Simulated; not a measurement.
Molecular dynamics, with input and output: C2H6GaN (part 1 of 2)

System: C2H6GaN, SMILES C=[C](N)[GaH2].
Method: RKS r2SCAN-rvv10/def2-SVP.

The geometry comes from this level: PBE0-D4/def2-TZVP. Figures and captions count atoms from 1; the log counts them from 0 in places.

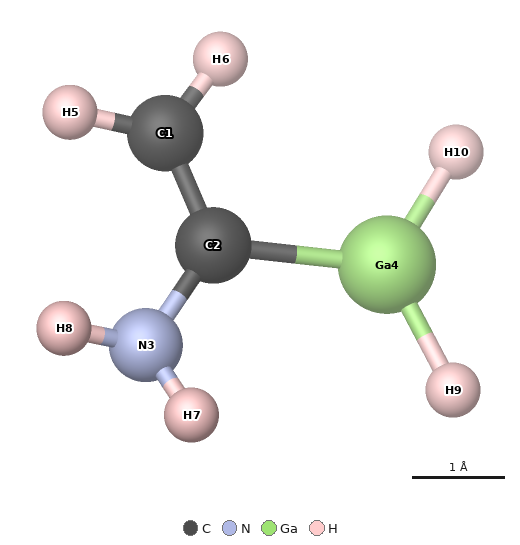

Fig. 1: The starting structure (ball-and-stick view, seen at a tilt; atoms are numbered from 1 in the order of the input). Sticks mark near contacts.

Input:
```yaml
crystal:
  periodic: [false, false, false]
  atoms:
    - {symbol: C, position_ang: [-1.405782, -0.077479, -0.355681]}
    - {symbol: C, position_ang: [-0.080368, -0.185863, -0.155893]}
    - {symbol: N, position_ang: [0.669439, -1.256579, -0.600598]}
    - {symbol: Ga, position_ang: [0.791427, 1.313853, 0.754390]}
    - {symbol: H, position_ang: [-1.989723, -0.857554, -0.842818]}
    - {symbol: H, position_ang: [-1.941256, 0.809583, -0.044226]}
    - {symbol: H, position_ang: [1.545278, -1.432613, -0.140973]}
    - {symbol: H, position_ang: [0.172171, -2.096961, -0.855642]}
    - {symbol: H, position_ang: [2.317126, 1.218416, 1.130048]}
    - {symbol: H, position_ang: [-0.078313, 2.565198, 1.111395]}
basis:
  gaussian: {orbitals: def2-SVP}
hamiltonian: {xc: {name: r2SCAN}, dispersion: rvv10}
md: {timestep: 1 fs, n_steps: 30, ensemble: nvt_nose_hoover, temperature: 700, initial_velocities: maxwell_boltzmann, seed: 370}
```

Launched with:
```bash
dft run in.yaml --threads 4 --pin off --events-out ev --progress --plain --max-ram 10444MiB
```

Output:
```
Functional definition: r2SCAN+rVV10
  name "r2SCAN+rVV10"
  cite "Furness, Kaplan, Ning, Perdew & Sun, J. Phys. Chem. Lett. 11, 8208 (2020) doi:10.1021/acs.jpclett.0c02405"
  cite "Furness, Kaplan, Ning, Perdew & Sun, J. Phys. Chem. Lett. 11, 9248 (2020) doi:10.1021/acs.jpclett.0c03077"
  cite "Vydrov & Van Voorhis, J. Chem. Phys. 133, 244103 (2010) doi:10.1063/1.3521275"
  cite "Sabatini, Gorni & de Gironcoli, Phys. Rev. B 87, 041108(R) (2013) doi:10.1103/PhysRevB.87.041108"
  cite "Ning et al., Phys. Rev. B 106, 075422 (2022) doi:10.1103/PhysRevB.106.075422"
  parent "r2scan"
  parameter k0 = 0.174
  parameter k1 = 0.065
  parameter a1 = 4.9479
  exchange = r2scan_x(k0 = k0, k1 = k1, a1 = a1)
  correlation = r2scan_c + rvv10(11.95, 0.0093)
1191 factors; their error is unknown
mean field evaluation 1: about -56015.6401 eV, gradient 6.2e1 eV
mean field evaluation 2: about -55977.3289 eV, gradient 1.2e2 eV
mean field evaluation 4: about -56024.4603 eV, gradient 4.1e0 eV
mean field evaluation 8: about -56024.5038 eV, gradient 7.0e-2 eV
mean field evaluation 16: about -56024.4442 eV, gradient 6.9e-5 eV
mean field -56024.44423929 eV, -2058.8603510616 hartree, gradient 8.4e-6 eV, S^2 0.000000; 0 other end points of the search recorded, 0 dependent functions left out
the calculation of the forces begins
reference -56024.44425107 eV, -2058.8603514945 hartree; 28, 28 occupied and 76, 76 virtual orbitals, 1191 factors
md step     0: t =     0.00 fs  T =   700.0 K  F+E_penalty+E_count = -56024.44423929 eV  E_kin = 0.723856 eV  conserved = -56023.72038329 eV  (29 SCF iters)
these checks for a lower state are left out or cut short: starts, cluster_reference, orbital_swaps, neighbouring_geometries, increment
1191 factors; their error is unknown
mean field -56024.37607139 eV, -2058.8578459375 hartree, gradient 2.4e-5 eV, S^2 0.000000; 0 other end points of the search recorded, 0 dependent functions left out
the calculation of the forces begins
reference -56024.37608320 eV, -2058.8578463717 hartree; 28, 28 occupied and 76, 76 virtual orbitals, 1191 factors
md step     1: t =     1.00 fs  T =   640.6 K  F+E_penalty+E_count = -56024.37607139 eV  E_kin = 0.662404 eV  conserved = -56023.71366893 eV  (31 SCF iters)
[... from here on the SCF iterations and repeated set-up lines of each step are left out, up to the last step ...]
md step     2: t =     2.00 fs  T =   541.9 K  F+E_penalty+E_count = -56024.26671426 eV  E_kin = 0.560383 eV  conserved = -56023.70634443 eV  (31 SCF iters)
md step     3: t =     3.00 fs  T =   490.0 K  F+E_penalty+E_count = -56024.21716148 eV  E_kin = 0.506689 eV  conserved = -56023.71052025 eV  (32 SCF iters)
md step     4: t =     4.00 fs  T =   449.9 K  F+E_penalty+E_count = -56024.17858938 eV  E_kin = 0.465245 eV  conserved = -56023.71345128 eV  (32 SCF iters)
md step     5: t =     5.00 fs  T =   379.4 K  F+E_penalty+E_count = -56024.10345869 eV  E_kin = 0.392279 eV  conserved = -56023.71136993 eV  (32 SCF iters)
md step     6: t =     6.00 fs  T =   299.2 K  F+E_penalty+E_count = -56024.01744883 eV  E_kin = 0.309357 eV  conserved = -56023.70838214 eV  (32 SCF iters)
md step     7: t =     7.00 fs  T =   253.4 K  F+E_penalty+E_count = -56023.96802067 eV  E_kin = 0.262068 eV  conserved = -56023.70635688 eV  (32 SCF iters)
md step     8: t =     8.00 fs  T =   268.7 K  F+E_penalty+E_count = -56023.98549598 eV  E_kin = 0.277876 eV  conserved = -56023.70816726 eV  (33 SCF iters)
md step     9: t =     9.00 fs  T =   316.5 K  F+E_penalty+E_count = -56024.04032746 eV  E_kin = 0.327281 eV  conserved = -56023.71379154 eV  (33 SCF iters)
md step    10: t =    10.00 fs  T =   333.4 K  F+E_penalty+E_count = -56024.05720462 eV  E_kin = 0.344793 eV  conserved = -56023.71341238 eV  (32 SCF iters)
md step    11: t =    11.00 fs  T =   325.6 K  F+E_penalty+E_count = -56024.04346744 eV  E_kin = 0.336684 eV  conserved = -56023.70808011 eV  (32 SCF iters)
md step    12: t =    12.00 fs  T =   343.1 K  F+E_penalty+E_count = -56024.06423105 eV  E_kin = 0.354817 eV  conserved = -56023.71104735 eV  (32 SCF iters)
md step    13: t =    13.00 fs  T =   359.0 K  F+E_penalty+E_count = -56024.08347803 eV  E_kin = 0.371284 eV  conserved = -56023.71421888 eV  (31 SCF iters)
md step    14: t =    14.00 fs  T =   333.7 K  F+E_penalty+E_count = -56024.05437186 eV  E_kin = 0.345044 eV  conserved = -56023.71177480 eV  (31 SCF iters)
md step    15: t =    15.00 fs  T =   292.9 K  F+E_penalty+E_count = -56024.00818219 eV  E_kin = 0.302901 eV  conserved = -56023.70814378 eV  (31 SCF iters)
md step    16: t =    16.00 fs  T =   283.5 K  F+E_penalty+E_count = -56023.99771303 eV  E_kin = 0.293123 eV  conserved = -56023.70787107 eV  (32 SCF iters)
md step    17: t =    17.00 fs  T =   308.1 K  F+E_penalty+E_count = -56024.02645459 eV  E_kin = 0.318551 eV  conserved = -56023.71165030 eV  (32 SCF iters)
md step    18: t =    18.00 fs  T =   319.8 K  F+E_penalty+E_count = -56024.04054466 eV  E_kin = 0.330655 eV  conserved = -56023.71416807 eV  (30 SCF iters)
md step    19: t =    19.00 fs  T =   295.9 K  F+E_penalty+E_count = -56024.01048719 eV  E_kin = 0.305999 eV  conserved = -56023.70932333 eV  (32 SCF iters)
md step    20: t =    20.00 fs  T =   297.8 K  F+E_penalty+E_count = -56024.00782700 eV  E_kin = 0.307957 eV  conserved = -56023.70527856 eV  (31 SCF iters)
md step    21: t =    21.00 fs  T =   363.6 K  F+E_penalty+E_count = -56024.08245548 eV  E_kin = 0.376006 eV  conserved = -56023.71253802 eV  (31 SCF iters)
md step    22: t =    22.00 fs  T =   415.8 K  F+E_penalty+E_count = -56024.13913338 eV  E_kin = 0.430001 eV  conserved = -56023.71606172 eV  (31 SCF iters)
md step    23: t =    23.00 fs  T =   403.6 K  F+E_penalty+E_count = -56024.12152811 eV  E_kin = 0.417360 eV  conserved = -56023.71201772 eV  (31 SCF iters)
md step    24: t =    24.00 fs  T =   371.4 K  F+E_penalty+E_count = -56024.08325968 eV  E_kin = 0.384007 eV  conserved = -56023.70800936 eV  (31 SCF iters)
md step    25: t =    25.00 fs  T =   374.3 K  F+E_penalty+E_count = -56024.08525737 eV  E_kin = 0.387052 eV  conserved = -56023.70787213 eV  (31 SCF iters)
md step    26: t =    26.00 fs  T =   413.8 K  F+E_penalty+E_count = -56024.12907936 eV  E_kin = 0.427879 eV  conserved = -56023.71186922 eV  (31 SCF iters)
md step    27: t =    27.00 fs  T =   434.2 K  F+E_penalty+E_count = -56024.15357358 eV  E_kin = 0.449037 eV  conserved = -56023.71632242 eV  (31 SCF iters)
md step    28: t =    28.00 fs  T =   386.7 K  F+E_penalty+E_count = -56024.09991231 eV  E_kin = 0.399844 eV  conserved = -56023.71297006 eV  (31 SCF iters)
md step    29: t =    29.00 fs  T =   324.4 K  F+E_penalty+E_count = -56024.02594336 eV  E_kin = 0.335458 eV  conserved = -56023.70438991 eV  (31 SCF iters)
these checks for a lower state are left out or cut short: starts, cluster_reference, orbital_swaps, neighbouring_geometries, increment
1191 factors; their error is unknown
mean field -56024.04414867 eV, -2058.8456480025 hartree, gradient 7.0e-6 eV, S^2 0.000000; 0 other end points of the search recorded, 0 dependent functions left out
the calculation of the forces begins
reference -56024.04416055 eV, -2058.8456484393 hartree; 28, 28 occupied and 76, 76 virtual orbitals, 1191 factors
1191 factors; their error is unknown
mean field evaluation 256: about -56024.0968 eV, gradient 2.0e0 eV
mean field -56024.04414867 eV, -2058.8456480025 hartree, gradient 1.9e-5 eV, S^2 0.000000; 1 other end points of the search recorded, 0 dependent functions left out
the calculation of the forces begins
reference -56024.04416055 eV, -2058.8456484393 hartree; 28, 28 occupied and 76, 76 virtual orbitals, 1191 factors
md step    30: t =    30.00 fs  T =   337.9 K  F+E_penalty+E_count = -56024.04414867 eV  E_kin = 0.349411 eV  conserved = -56023.70961462 eV  (29 SCF iters)
```

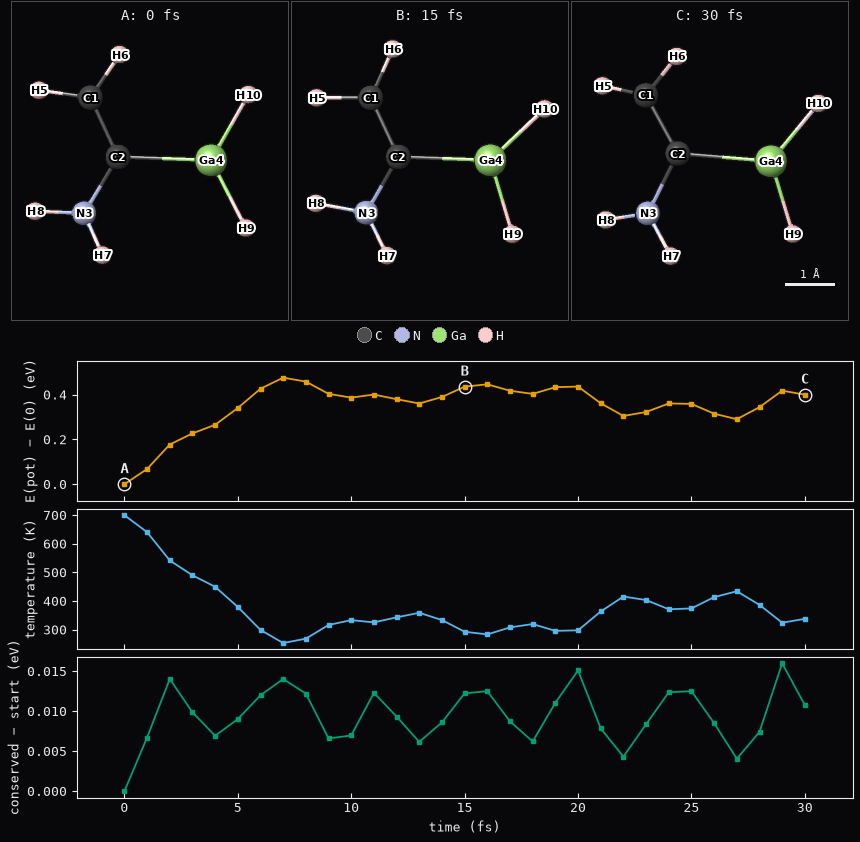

Fig. 2: Frames of the molecular dynamics (ball-and-stick, seen at a tilt) above the curves, on which the letters mark them. The trajectory kept here has 31 frames over 30 fs. The temperature starts at 700 K, ranges from 253 to 700 K and averages 351 K over the second half. The potential energy ends 0.400 eV above its first value. The conserved quantity stays within 0.016 eV. After an unweighted best fit of the last frame on the first, the root-mean-square displacement is 0.24 Å.

```
Total energy: -56024.04416055 eV, -2058.8456484393 hartree
Atom 0 at    -1.485785    -0.133016    -0.421367 Å, force     1.759625     1.912648     1.706647 eV/Å
Atom 1 at    -0.159474    -0.181687    -0.055647 Å, force     0.120130    -2.238451    -1.379609 eV/Å
Atom 2 at     0.699977    -1.202186    -0.532649 Å, force     1.259393     2.509519     2.297244 eV/Å
Atom 3 at     0.802943     1.307339     0.746344 Å, force    -0.029013    -0.198298     0.070629 eV/Å
Atom 4 at    -1.983873    -0.669935    -1.188057 Å, force    -0.590327    -0.978544    -0.682083 eV/Å
Atom 5 at    -1.962101     0.692108     0.105737 Å, force    -0.801212     0.106458    -0.406939 eV/Å
Atom 6 at     1.653127    -1.275679    -0.154396 Å, force    -0.683825     0.231989    -0.244292 eV/Å
Atom 7 at     0.487578    -1.902523    -1.168224 Å, force    -1.065070    -1.520382    -1.486785 eV/Å
Atom 8 at     2.335787     1.003727     0.823327 Å, force     0.143509     0.118738     0.056238 eV/Å
Atom 9 at     0.169738     2.665088     1.139946 Å, force    -0.113210     0.056322     0.068950 eV/Å
Dipole moment:     0.178996    -0.215532    -0.101456 e Å
```

Trajectory as extended XYZ (Å, eV, eV/Å), 31 frames, from step=0 to step=30:
```
10
Properties=species:S:1:pos:R:3:forces:R:3 step=0 time_fs=0.0 energy=-56024.44424 temperature=700.0
C    -1.4058   -0.0775   -0.3557   -0.4986   0.0859  -0.0388
C    -0.0804   -0.1859   -0.1559    0.7792   0.0309   0.1458
N     0.6694   -1.2566   -0.6006   -0.0365   0.2642  -0.0584
Ga    0.7914    1.3139    0.7544    0.0015   0.0030  -0.0059
H    -1.9897   -0.8576   -0.8428   -0.1889  -0.2704  -0.1666
H    -1.9413    0.8096   -0.0442   -0.2053   0.3124   0.1037
H     1.5453   -1.4326   -0.1410    0.3321  -0.0775   0.1519
H     0.1722   -2.0970   -0.8556   -0.1651  -0.2979  -0.1080
H     2.3171    1.2184    1.1300   -0.0472   0.0016  -0.0113
H    -0.0783    2.5652    1.1114    0.0288  -0.0521  -0.0122
10
Properties=species:S:1:pos:R:3:forces:R:3 step=1 time_fs=1.0 energy=-56024.37607 temperature=640.6
C    -1.4033   -0.0739   -0.3581   -0.6713  -1.0932  -0.5362
C    -0.0802   -0.1759   -0.1391    0.7886  -0.7077  -0.3152
N     0.6662   -1.2582   -0.6035    1.4595   1.6925   0.9226
Ga    0.7900    1.3127    0.7534    0.2001   0.1857   0.1073
H    -1.9830   -0.8951   -0.8501    0.2885   0.4922   0.2329
H    -1.9430    0.7987   -0.0649   -0.5349   0.7600   0.2697
H     1.5633   -1.4517   -0.1572   -0.2540   0.2691  -0.0860
H     0.2247   -2.0909   -0.8635   -1.2207  -1.5081  -0.5614
H     2.3207    1.1986    1.1115   -0.0673   0.0100  -0.0042
H    -0.0435    2.5885    1.1175    0.0114  -0.1004  -0.0295
10
Properties=species:S:1:pos:R:3:forces:R:3 step=2 time_fs=2.0 energy=-56024.26671 temperature=541.9
C    -1.4013   -0.0713   -0.3610   -0.7691  -1.7557  -0.7616
C    -0.0795   -0.1665   -0.1225    0.6592  -1.3813  -0.7709
N     0.6640   -1.2586   -0.6058    2.2310   2.2323   1.4848
Ga    0.7885    1.3115    0.7525    0.4055   0.3864   0.2272
H    -1.9735   -0.9280   -0.8551    0.5769   1.0431   0.4860
H    -1.9498    0.7950   -0.0830   -0.6712   0.8967   0.3206
H     1.5788   -1.4683   -0.1743   -0.6617   0.5612  -0.2004
H     0.2656   -2.0992   -0.8767   -1.6827  -1.8506  -0.7428
H     2.3235    1.1788    1.0929   -0.0822   0.0198   0.0047
H    -0.0086    2.6108    1.1233   -0.0057  -0.1519  -0.0474
10
Properties=species:S:1:pos:R:3:forces:R:3 step=3 time_fs=3.0 energy=-56024.21716 temperature=490.0
C    -1.4000   -0.0700   -0.3644   -0.8652  -1.7330  -0.6768
C    -0.0782   -0.1582   -0.1066    0.4135  -1.9438  -1.1969
N     0.6633   -1.2575   -0.6071    2.0321   1.4373   1.3807
Ga    0.7872    1.3105    0.7516    0.6104   0.5915   0.3467
H    -1.9585   -0.9508   -0.8555    0.6533   1.3028   0.5643
H    -1.9630    0.8000   -0.0980   -0.5292   0.6251   0.2424
H     1.5880   -1.4794   -0.1932   -0.7649   0.7363  -0.1574
H     0.2903   -2.1252   -0.8971   -1.4358  -0.8465  -0.4542
H     2.3256    1.1592    1.0744   -0.0888   0.0311   0.0155
H     0.0262    2.6317    1.1287   -0.0253  -0.2008  -0.0644
10
Properties=species:S:1:pos:R:3:forces:R:3 step=4 time_fs=4.0 energy=-56024.17859 temperature=449.9
C    -1.3993   -0.0701   -0.3685   -0.9094  -1.1609  -0.3516
C    -0.0766   -0.1515   -0.0916    0.0912  -2.3778  -1.5845
N     0.6641   -1.2554   -0.6075    1.2928   0.1682   0.8810
Ga    0.7859    1.3094    0.7507    0.8065   0.7846   0.4570
H    -1.9372   -0.9612   -0.8504    0.5323   1.2538   0.4725
H    -1.9814    0.8109   -0.1107   -0.1875   0.0912   0.0974
H     1.5899   -1.4835   -0.2137   -0.5537   0.7698   0.0136
H     0.3013   -2.1594   -0.9218   -0.9373   0.6696   0.0648
H     2.3269    1.1399    1.0560   -0.0855   0.0431   0.0282
H     0.0608    2.6506    1.1334   -0.0494  -0.2414  -0.0785
10
Properties=species:S:1:pos:R:3:forces:R:3 step=5 time_fs=5.0 energy=-56024.10346 temperature=379.4
C    -1.3994   -0.0712   -0.3728   -0.7704  -0.2827   0.1245
C    -0.0749   -0.1467   -0.0779   -0.2615  -2.6829  -1.9311
N     0.6657   -1.2532   -0.6072    0.4012  -0.6852   0.3549
Ga    0.7847    1.3086    0.7499    0.9853   0.9484   0.5491
H    -1.9109   -0.9596   -0.8409    0.2292   0.8847   0.2153
H    -2.0015    0.8227   -0.1225    0.1903  -0.4546  -0.0340
H     1.5865   -1.4803   -0.2341   -0.0865   0.6733   0.2592
H     0.3034   -2.1871   -0.9459   -0.5360   1.8127   0.5077
H     2.3273    1.1211    1.0378   -0.0721   0.0550   0.0422
H     0.0950    2.6672    1.1374   -0.0793  -0.2687  -0.0878
10
Properties=species:S:1:pos:R:3:forces:R:3 step=6 time_fs=6.0 energy=-56024.01745 temperature=299.2
C    -1.4001   -0.0725   -0.3770   -0.3797   0.6950   0.6754
C    -0.0734   -0.1440   -0.0657   -0.5983  -2.8578  -2.2274
N     0.6676   -1.2514   -0.6067   -0.4208  -0.9141   0.0059
Ga    0.7837    1.3078    0.7492    1.1386   1.0672   0.6155
H    -1.8823   -0.9495   -0.8293   -0.2197   0.2200  -0.1855
H    -2.0198    0.8301   -0.1346    0.4739  -0.8296  -0.1039
H     1.5823   -1.4706   -0.2520    0.4736   0.5009   0.4986
H     0.3003   -2.1975   -0.9651   -0.3020   2.3310   0.7560
H     2.3270    1.1027    1.0201   -0.0504   0.0660   0.0564
H     0.1283    2.6813    1.1405   -0.1151  -0.2786  -0.0910
10
Properties=species:S:1:pos:R:3:forces:R:3 step=7 time_fs=7.0 energy=-56023.96802 temperature=253.4
C    -1.4011   -0.0732   -0.3806    0.1810   1.5253   1.1854
C    -0.0724   -0.1437   -0.0554   -0.8751  -2.8996  -2.4558
N     0.6692   -1.2503   -0.6061   -0.8965  -0.6196  -0.0367
Ga    0.7828    1.3072    0.7486    1.2593   1.1286   0.6509
H    -1.8558   -0.9374   -0.8194   -0.7015  -0.5716  -0.6376
H    -2.0335    0.8296   -0.1477    0.5984  -0.9515  -0.0980
H     1.5826   -1.4561   -0.2651    0.8407   0.3364   0.6232
H     0.2943   -2.1856   -0.9771   -0.2277   2.2455   0.7859
H     2.3263    1.0850    1.0029   -0.0229   0.0754   0.0700
H     0.1606    2.6927    1.1428   -0.1557  -0.2689  -0.0874
10
Properties=species:S:1:pos:R:3:forces:R:3 step=8 time_fs=8.0 energy=-56023.98550 temperature=268.7
C    -1.4019   -0.0727   -0.3833    0.6991   1.8119   1.4551
C    -0.0721   -0.1456   -0.0469   -1.0548  -2.8084  -2.5972
N     0.6702   -1.2496   -0.6056   -0.7463   0.1462   0.3294
Ga    0.7821    1.3067    0.7480    1.3430   1.1257   0.6535
H    -1.8361   -0.9306   -0.8157   -1.0118  -1.1116  -0.9490
H    -2.0416    0.8200   -0.1617    0.5385  -0.7960  -0.0180
H     1.5909   -1.4384   -0.2722    0.7630   0.2346   0.5549
H     0.2861   -2.1522   -0.9816   -0.3378   1.5546   0.5669
H     2.3253    1.0680    0.9864    0.0064   0.0828   0.0817
H     0.1914    2.7015    1.1443   -0.1993  -0.2398  -0.0772
```

Cost: the run behind this (10 atoms in its input) took 1.7 min of wall time on 4 threads of Arm Neoverse V1. The host was shared with other jobs. The program was a development build.
